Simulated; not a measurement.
# Si2Ni: one cell, many SCF starts

How much does the result for Si2Ni depend on the starting moments? The same cell is run from several starts. Si2Ni is taken in the deposited crystal structure (space group Fm-3m, primitive cell doubled), 6 atoms in the cell. Source: COD entry 9009024.

The COD entry's cell or inner coordinates are ideal or old and differ from later refinements, so a difference from it is no clean test against experiment.

Computed with an electronic-structure code (DFT r2SCAN, PAW, plane waves, scalar-relativistic, unless a step's input says otherwise).

## Step 1: The structure to begin with

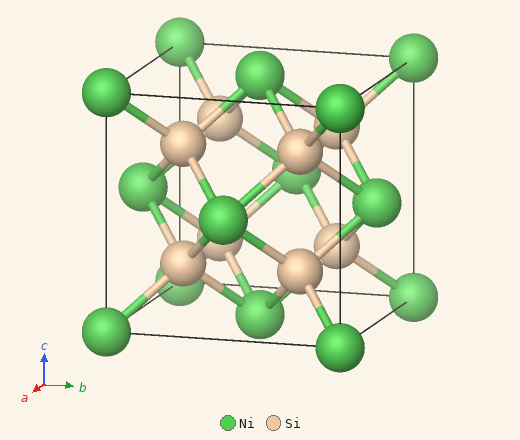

Start, viewed slightly off an axis; nickel green, silicon light orange. Atoms on the faces are drawn again on the opposite ones. The cell drawn here is the conventional one.

As a file:

```
Ni Si
1.0
    -2.69750   -2.69750   -5.39500
     2.69750   -2.69750    0.00000
    -2.69750   -2.69750    0.00000
Ni Si
2 4
Direct
  0.00000 0.00000 0.00000
  0.50000 0.50000 0.00000
  0.75000 0.00000 0.75000
  0.25000 0.50000 0.75000
  0.75000 0.50000 0.25000
  0.25000 0.00000 0.25000
```

In tables a label like Si6 counts atoms in the order of input.yaml; a structure file may count by element.

First come: parallel moments, plain SCF; opposed moments +-, plain SCF; no spin polarisation; spin on, no moments given (the program may seed its own), plain SCF. Further starts follow from what these give.

“Plain SCF” means no search for lower states. Ends within 0.2 meV/atom and 0.1 μB count as one state.

The total moment includes the space between the atomic spheres.

## Step 2: Parallel moments, plain SCF

Contents of input.yaml:

```yaml
crystal:
  lattice:
    - [-2.6975, -2.6975, -5.395]
    - [2.6975, -2.6975, 0.0]
    - [-2.6975, -2.6975, 0.0]
  atoms:
    - { symbol: Ni, position: [0.0, 0.0, 0.0], spin: 2.0 }
    - { symbol: Ni, position: [0.5, 0.5, 0.0], spin: 2.0 }
    - { symbol: Si, position: [0.75, 0.0, 0.75] }
    - { symbol: Si, position: [0.25, 0.5, 0.75] }
    - { symbol: Si, position: [0.75, 0.5, 0.25] }
    - { symbol: Si, position: [0.25, 0.0, 0.25] }
magnetization:
  spin_polarized: true
hamiltonian:
  xc: r2scan
  pseudopotentials: { kind: paw }
basis:
  ecutwfc: 500
kpoints:
  mp_grid: { grid: [4, 5, 7] }
scf:
  occupations: { method: fermi_dirac, width: 0.1 }
  lower_state_search: "off"
output:
  forces: true
  stress: true
```

Output, cut to the lines that bear on the results:

```text
Warning: crystal.symmetry: narrowed to the stabiliser of the k-point mesh — unitary ops 32 → 8; excluded 24 operations that carry a point of the 4×5×7 mesh (shift [0, 0, 0]) off the mesh (the run samples exactly the mesh kpoints.mp_grid names, as under crystal.symmetry.detect: false, and [...]
Pseudopotentials: kind: paw
Pseudopotential: Ni, paw, valence charge 18, recommended cutoff 500 eV (meta_gga), Ni.paw
Pseudopotential: Si, paw, valence charge 4, recommended cutoff 500 eV (meta_gga), Si.paw
Functional definition: r2SCAN
[...]
Crystal: 6 atoms, lattice volume = 78.514 Å³
Basis set: ecut = 500 eV, 1947 PW (Γ), exchange–correlation on 200×120×120 points (64 copies of the dense FFT grid, shifted against one another)
Bands: 34, of which v1, the nominal top of the filled ones, is band 26 counted from 1 (25 counted from 0)
Symmetry: 8 space group operations
k-points: 45 of 140
[...]
Starting moments: Σ|m| = 4 μB on 2 of 6 sites
[...]
SCF iter   1: F=-14242.659209 eV  HF=-14248.512921 eV  |F-HF|=5.85e0  |Δ(HF+E_count)|=         —  Δρ=1.58e-1 (↑6.66e-2 ↓1.58e-1)  dr2=9.66e0  dr2_τ=1.17e-1  dr2_m=8.62e0  M=0.628 μB ∫|m|=1.176 μB  β_m=0.30  ethr=3.10e-3  ⟨swp⟩=6.6  Hψ=14068  notcnv=0
[...]
spin=Collinear: Kerker preconditioning applied to the charge; magnetization (m = ρ↑ − ρ↓) channel mixes plain (no charge-response kernel on spin).
[...]
spin-set hold released at iteration 2 (the charge has settled, or the pull on large starting moments outlasts its swing): the magnetisation degrees of freedom join the quasi-Newton model from the next iteration; the mixer history was flushed
[...]
SCF iter  20: F=-14248.957835 eV  HF=-14248.957835 eV  |F-HF|=8.37e-11  |Δ(HF+E_count)|=   1.15e-9  Δρ=2.87e-7 (↑2.87e-7 ↓2.70e-7)  dr2=1.06e-10  dr2_τ=4.13e-13  dr2_m=5.58e-12  M=-0.000 μB ∫|m|=0.000 μB  ethr=1.00e-12  ⟨swp⟩=1.0  Hψ=8770  notcnv=0
WARN: the starting moments were not kept: the SCF closed with an absolute magnetisation of 4.1e-6 μB, where they sum to 4 μB in size (2 sites). That is at most 0.1 of that sum. Measured as dr2_m measures the in/out step, that magnetisation stands 9.4e-13 eV from none, at or under the [...]
this state was not tested for a lower state beside it, because the mixer in use, unlike msr1, does not test its closes by its own steps (another_mixer; see scf.mixing.algorithm and scf.lower_state_search)
SCF converged after 20 iterations
Magnetization: -0.0000 μB (26.0000 up, 26.0000 down)
Absolute magnetization: 0.0000 μB (∫|ρ↑−ρ↓|, with the PAW one-centre terms)
Spin contamination: 0.0000 ħ² per cell (⟨S²⟩ above its minimum at these occupations)
Per-site moments (μB) at R_I (Å): [(-2.741070220657939e-7, 0.9636427047672658), (-2.741070220657939e-7, 0.9636427047672658), (1.5045370542008707e-7, 0.9636427047672658), (1.5045370542008704e-7, 0.9636427047672658), (1.5045370537100032e-7, 0.9636427047672658), (1.5045370537100027e-7, [...]
Free energy (F): -14248.957835 eV
[...]
E sigma→0 (E₀):  -14248.927832 eV
Entropy (-TS):   -0.060006 eV (-10.001 meV/atom)
Fermi energy:    13.419418 eV
[...]
--- Forces (eV/Å), atoms counted from 1 ---
  atom   1  Ni    -0.00000000    -0.00000000    -0.00000000
  atom   2  Ni     0.00000000    -0.00000000     0.00000000
  atom   3  Si    -0.01191473    -0.01191473    -0.01388488
  atom   4  Si    -0.01191473    -0.01191473    -0.01388488
  atom   5  Si     0.01191473     0.01191473     0.01388488
  atom   6  Si     0.01191473     0.01191473     0.01388488
[...]
--- Stress (GPa, compression-positive) ---
       -0.610716      -0.456976       0.177506
       -0.456976      -0.610716       0.177506
        0.177506       0.177506      -1.174478
  P = ⅓ Tr σ = -0.7986 GPa (-7.986 kbar)
```

Run time: 2.1 min. Hardware: 2 threads of an x86-64 CPU, shared host; peak memory 0.73 GiB.

End: non-magnetic, no gap on the k-mesh.

## Step 3: Opposed moments +-, plain SCF

input.yaml: that of step 2 with these lines changed.

```diff
@@ -7,3 +7,3 @@
     - { symbol: Ni, position: [0.0, 0.0, 0.0], spin: 2.0 }
-    - { symbol: Ni, position: [0.5, 0.5, 0.0], spin: 2.0 }
+    - { symbol: Ni, position: [0.5, 0.5, 0.0], spin: -2.0 }
     - { symbol: Si, position: [0.75, 0.0, 0.75] }
```

Output, cut to the lines that bear on the results:

```text
Warning: crystal.symmetry: narrowed to the stabiliser of the k-point mesh — unitary ops 16 → 4; excluded 12 operations that carry a point of the 4×5×7 mesh (shift [0, 0, 0]) off the mesh (the run samples exactly the mesh kpoints.mp_grid names, as under crystal.symmetry.detect: false, and [...]
[... 13 lines as in an earlier run ...]
Symmetry: 4 space group operations
[... 9 lines as in an earlier run ...]
Starting moments: Σ|m| = 4 μB on 2 of 6 sites
[... 2 lines as in an earlier run ...]
spin-down is spin-up translated by (0.5, 0.5, 0): one eigenproblem is solved per k-point and the antiferromagnetic symmetry of the starting moments is kept exactly by this SCF (crystal.symmetry.spin_inversion_symmetry: false solves both channels; [...]
SCF iter   1: F=-14242.560259 eV  HF=-14248.505626 eV  |F-HF|=5.95e0  |Δ(HF+E_count)|=         —  Δρ=1.22e-1 (↑1.22e-1 ↓1.22e-1)  dr2=9.77e0  dr2_τ=1.17e-1  dr2_m=8.74e0  M=0.000 μB ∫|m|=1.153 μB  β_m=0.30  ethr=3.10e-3  ⟨swp⟩=6.5  Hψ=7151  notcnv=0  defer=2
[...]
[... 1 line as in an earlier run ...]
[...]
[... 1 line as in an earlier run ...]
[...]
SCF iter  17: F=-14248.957835 eV  HF=-14248.957835 eV  |F-HF|=2.70e-9  |Δ(HF+E_count)|=   5.90e-9  Δρ=2.19e-6 (↑2.19e-6 ↓2.19e-6)  dr2=9.91e-9  dr2_τ=5.45e-12  dr2_m=2.60e-11  M=0.000 μB ∫|m|=0.000 μB  ethr=3.84e-11  ⟨swp⟩=2.4  Hψ=5014  notcnv=0
WARN: the starting moments were not kept: the SCF closed with an absolute magnetisation of 6.6e-6 μB, where they sum to 4 μB in size (2 sites). That is at most 0.1 of that sum. Measured as dr2_m measures the in/out step, that magnetisation stands 4.7e-12 eV from none, at or under the [...]
[... 1 line as in an earlier run ...]
SCF converged after 17 iterations
Magnetization: 0.0000 μB (26.0000 up, 26.0000 down)
Absolute magnetization: 0.0000 μB (∫|ρ↑−ρ↓|, with the PAW one-centre terms)
Spin contamination: 0.0000 ħ² per cell (⟨S²⟩ above its minimum at these occupations)
Per-site moments (μB) at R_I (Å): [(3.9698152251917e-8, 0.9636427047672658), (-3.969815225191706e-8, 0.9636427047672658), (8.723942237822824e-9, 0.9636427047672658), (-8.723942237822722e-9, 0.9636427047672658), (-8.723942191608015e-9, 0.9636427047672658), (8.723942191608085e-9, 0.9636427047672658)]
Free energy (F): -14248.957835 eV
[...]
E sigma→0 (E₀):  -14248.927832 eV
Entropy (-TS):   -0.060006 eV (-10.001 meV/atom)
Fermi energy:    13.419430 eV
[... 30 lines left out: energy terms, forces, stress ...]
```

Wall time 64 s (2 threads of an x86-64 CPU, shared host); peak memory 0.72 GiB.

The run ends in the same state as step 2 (non-magnetic); it took 17 iterations.

## Step 4: No spin polarisation

input.yaml: that of step 3 with these lines changed.

```diff
@@ -6,4 +6,4 @@
   atoms:
-    - { symbol: Ni, position: [0.0, 0.0, 0.0], spin: 2.0 }
-    - { symbol: Ni, position: [0.5, 0.5, 0.0], spin: -2.0 }
+    - { symbol: Ni, position: [0.0, 0.0, 0.0] }
+    - { symbol: Ni, position: [0.5, 0.5, 0.0] }
     - { symbol: Si, position: [0.75, 0.0, 0.75] }
@@ -12,4 +12,2 @@
     - { symbol: Si, position: [0.25, 0.0, 0.25] }
-magnetization:
-  spin_polarized: true
 hamiltonian:
```

Output, cut to the lines that bear on the results:

```text
[... 13 lines as in an earlier run ...]
Bands: 32, of which v1, the nominal top of the filled ones, is band 26 counted from 1 (25 counted from 0)
[... 9 lines as in an earlier run ...]
[...]
[... 2 lines as in an earlier run ...]
SCF iter   1: F=-14248.816568 eV  HF=-14248.818784 eV  |F-HF|=2.22e-3  |Δ(HF+E_count)|=         —  Δρ=1.57e-2  dr2=1.99e-1  dr2_τ=1.40e-1  ethr=1.77e-3  ⟨swp⟩=6.2  Hψ=6595  notcnv=0
[...]
SCF iter   9: F=-14248.957835 eV  HF=-14248.957835 eV  |F-HF|=1.86e-10  |Δ(HF+E_count)|=   2.47e-8  Δρ=6.86e-6  dr2=1.92e-8  dr2_τ=2.12e-10  ethr=1.92e-10  ⟨swp⟩=3.5  Hψ=6133  notcnv=0
[...]
SCF converged after 9 iterations
Free energy (F): -14248.957835 eV
[...]
E sigma→0 (E₀):  -14248.927832 eV
Entropy (-TS):   -0.060006 eV (-10.001 meV/atom)
Fermi energy:    13.419389 eV
[... 30 lines left out: energy terms, forces, stress ...]
```

Run time: 26 s. Hardware: 2 threads of an x86-64 CPU, shared host; peak memory 0.64 GiB.

The run ends in the same state as step 2 (non-magnetic); it took 9 iterations.

## Step 5: Spin on, no moments given (the program may seed its own), plain SCF

input.yaml: that of step 4 with these lines changed.

```diff
@@ -25 +25,3 @@
   stress: true
+magnetization:
+  spin_polarized: true
```

Output, cut to the lines that bear on the results:

```text
[... 1 line as in an earlier run ...]
band count auto-derived: 34 (N_el = 52.0; filled up to band 26; 32 by the electrons, moments and atoms)
[... 22 lines as in an earlier run ...]
[...]
[... 2 lines as in an earlier run ...]
SCF iter   1: F=-14241.339732 eV  HF=-14250.397805 eV  |F-HF|=9.06e0  |Δ(HF+E_count)|=         —  Δρ=5.78e-2 (↑5.78e-2 ↓5.78e-2)  dr2=1.16e1  dr2_τ=5.50e-2  dr2_m=0.00e0  M=0.000 μB ∫|m|=0.000 μB  β_m=0.30  ethr=3.10e-3  ⟨swp⟩=6.5  Hψ=7116  notcnv=0  defer=2
[...]
[... 1 line as in an earlier run ...]
[...]
SCF iter  16: F=-14248.957835 eV  HF=-14248.957835 eV  |F-HF|=2.60e-9  |Δ(HF+E_count)|=   3.96e-9  Δρ=1.61e-6 (↑1.61e-6 ↓1.61e-6)  dr2=7.51e-9  dr2_τ=1.12e-11  dr2_m=0.00e0  M=0.000 μB ∫|m|=0.000 μB  ethr=1.92e-10  ⟨swp⟩=4.0  Hψ=4661  notcnv=0
[...]
SCF converged after 16 iterations
Magnetization: 0.0000 μB (26.0000 up, 26.0000 down)
Absolute magnetization: 0.0000 μB (∫|ρ↑−ρ↓|)
Spin contamination: 0.0000 ħ² per cell (⟨S²⟩ above its minimum at these occupations)
Per-site moments (μB) at R_I (Å): [(0.0, 0.9636427047672658), (0.0, 0.9636427047672658), (0.0, 0.9636427047672658), (0.0, 0.9636427047672658), (0.0, 0.9636427047672658), (0.0, 0.9636427047672658)]
Free energy (F): -14248.957835 eV
[...]
E sigma→0 (E₀):  -14248.927832 eV
Entropy (-TS):   -0.060006 eV (-10.001 meV/atom)
Fermi energy:    13.419423 eV
[... 30 lines left out: energy terms, forces, stress ...]
```

It took 59 s on 2 threads of an x86-64 CPU, shared host; peak memory 0.73 GiB.

This is the state of step 2 again (non-magnetic), after 16 iterations.

## Step 6: Parallel moments scaled by 1.5, plain SCF

input.yaml: that of step 5 with these lines changed.

```diff
@@ -6,4 +6,4 @@
   atoms:
-    - { symbol: Ni, position: [0.0, 0.0, 0.0] }
-    - { symbol: Ni, position: [0.5, 0.5, 0.0] }
+    - { symbol: Ni, position: [0.0, 0.0, 0.0], spin: 3.0 }
+    - { symbol: Ni, position: [0.5, 0.5, 0.0], spin: 3.0 }
     - { symbol: Si, position: [0.75, 0.0, 0.75] }
@@ -12,2 +12,4 @@
     - { symbol: Si, position: [0.25, 0.0, 0.25] }
+magnetization:
+  spin_polarized: true
 hamiltonian:
@@ -25,3 +27 @@
   stress: true
-magnetization:
-  spin_polarized: true
```

Output, cut to the lines that bear on the results:

```text
[... 13 lines as in an earlier run ...]
Bands: 35, of which v1, the nominal top of the filled ones, is band 26 counted from 1 (25 counted from 0)
[... 10 lines as in an earlier run ...]
Starting moments: Σ|m| = 6 μB on 2 of 6 sites
[... 2 lines as in an earlier run ...]
SCF iter   1: F=-14243.600134 eV  HF=-14246.223744 eV  |F-HF|=2.62e0  |Δ(HF+E_count)|=         —  Δρ=2.03e-1 (↑1.22e-1 ↓2.03e-1)  dr2=8.13e0  dr2_τ=2.07e-1  dr2_m=1.87e1  M=0.823 μB ∫|m|=1.680 μB  β_m=0.30  ethr=3.10e-3  ⟨swp⟩=6.8  Hψ=14519  notcnv=0  defer=1
[...]
[... 1 line as in an earlier run ...]
[...]
spin-set hold released at iteration 9 (site moments contracting): the magnetisation degrees of freedom join the quasi-Newton model from the next iteration; the mixer history was flushed
[...]
SCF iter  26: F=-14248.957835 eV  HF=-14248.957835 eV  |F-HF|=5.86e-10  |Δ(HF+E_count)|=   3.95e-9  Δρ=3.26e-7 (↑3.26e-7 ↓8.75e-8)  dr2=2.82e-11  dr2_τ=6.75e-14  dr2_m=2.76e-11  M=-0.000 μB ∫|m|=0.000 μB  ethr=1.00e-12  ⟨swp⟩=1.0  Hψ=8902  notcnv=0
WARN: the starting moments were not kept: the SCF closed with an absolute magnetisation of 4.0e-5 μB, where they sum to 6 μB in size (2 sites). That is at most 0.1 of that sum. Measured as dr2_m measures the in/out step, that magnetisation stands 1.3e-9 eV from none, at or under the [...]
[... 1 line as in an earlier run ...]
SCF converged after 26 iterations
Magnetization: -0.0000 μB (26.0000 up, 26.0000 down)
Absolute magnetization: 0.0000 μB (∫|ρ↑−ρ↓|, with the PAW one-centre terms)
Spin contamination: 0.0000 ħ² per cell (⟨S²⟩ above its minimum at these occupations)
Per-site moments (μB) at R_I (Å): [(-1.318235739165082e-5, 0.9636427047672658), (-1.3182357391650821e-5, 0.9636427047672658), (-9.141841901630343e-8, 0.9636427047672658), (-9.141841901630511e-8, 0.9636427047672658), (-9.141841896241171e-8, 0.9636427047672658), (-9.141841896241327e-8, [...]
Free energy (F): -14248.957835 eV
[...]
E sigma→0 (E₀):  -14248.927832 eV
Entropy (-TS):   -0.060006 eV (-10.001 meV/atom)
Fermi energy:    13.419417 eV
[... 30 lines left out: energy terms, forces, stress ...]
```

Wall time 2.1 min (2 threads of an x86-64 CPU, shared host); peak memory 0.74 GiB.

This is the state of step 2 again (non-magnetic), after 26 iterations.

## Step 7: The runs side by side

```
step  iterations  state  moments of Ni1 Ni2 (μB)  total (μB)  gap (eV)  pressure (GPa)  above lowest (meV/atom)
   2          20      1                0.00 0.00        0.00      none            -0.8                      0.0
   3          17      1                0.00 0.00        0.00      none            -0.8                      0.0
   4           9      1                0.00 0.00        0.00      none            -0.8                      0.0
   5          16      1                0.00 0.00        0.00      none            -0.8                      0.0
   6          26      1                0.00 0.00        0.00      none            -0.8                      0.0
```

States are numbered from the lowest. Starts by step: 2 parallel moments, plain SCF; 3 opposed moments +-, plain SCF; 4 no spin polarisation; 5 spin on, no moments given (the program may seed its own), plain SCF; 6 parallel moments scaled by 1.5, plain SCF.

The 5 runs of this session took 6.7 min in all, from 26 s to 2.1 min each.

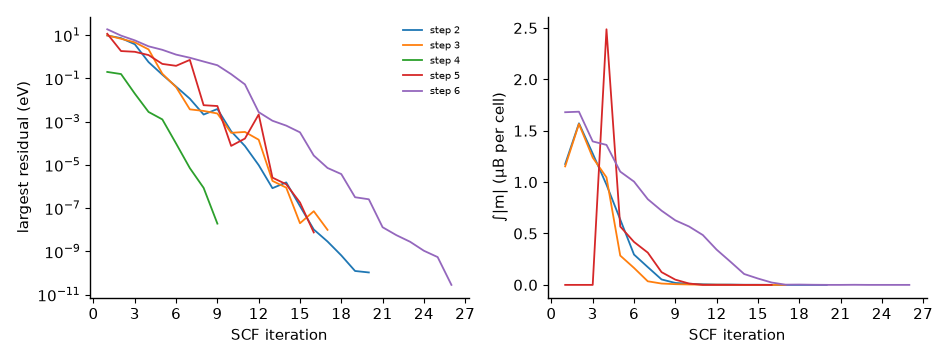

Residual and absolute moment along the iterations.

## Step 8: Summary of results

| quantity | value |
| --- | --- |
| distinct states | 1 from 5 converged runs |
| lowest state | non-magnetic |
| total moment | 0.00 μB per cell |
| gap on the k-mesh | none |
| pressure | -0.8 GPa |
| largest force | 0.022 eV/Å |

In words: The 5 converged runs end in 1 distinct state. Spin polarisation gains nothing here: every starting moment dies out. A lower state than any found can't be excluded. The mesh has less symmetry than the lattice, which lowers the symmetry of the run.
